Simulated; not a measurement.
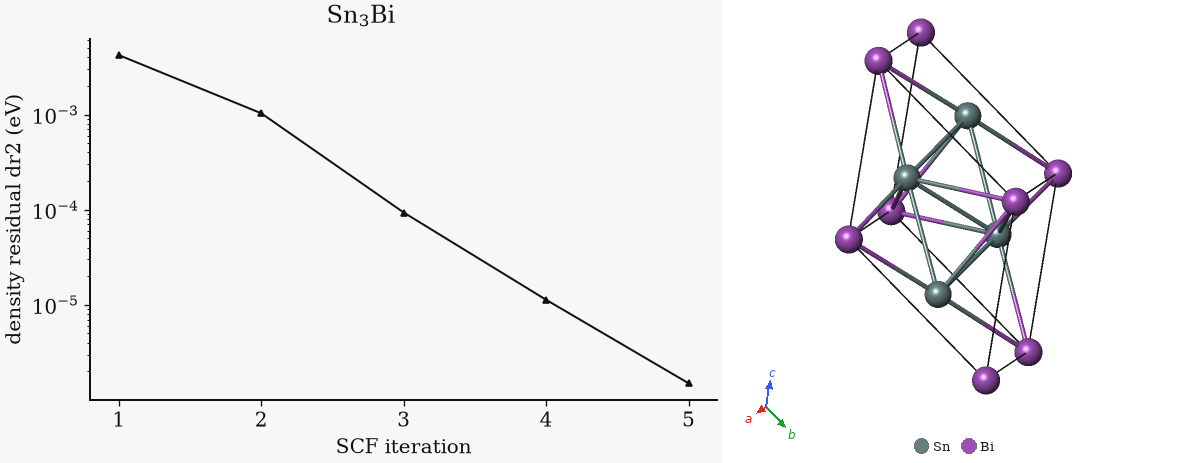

Beside the plot: the structure.

The plot shows the SCF iterations of a calculation: density residual dr2. The starting density is a sum of atomic densities corrected by a trained network.

- system: Sn3Bi (P1, 4 atoms in the cell)
- method: DFT PBEsol, scalar-relativistic, plane waves, PAW; cutoff 420 eV, 10×10×10 k-mesh, Gaussian smearing of 0.15 eV

How did this run end?

It did not finish: the time limit cut it off after 5 iterations. The residual is still falling at the last step (down to 1.5 × 10⁻⁶). From the first spectrum the program read the system as a metal and chose the Kerker preconditioner.

Run time: the PBEsol single point behind this was stopped at its time limit after 68 s of wall time on 2 threads of Intel Xeon Platinum 8259CL (Skylake/Cascade Lake). Shared host; development build.
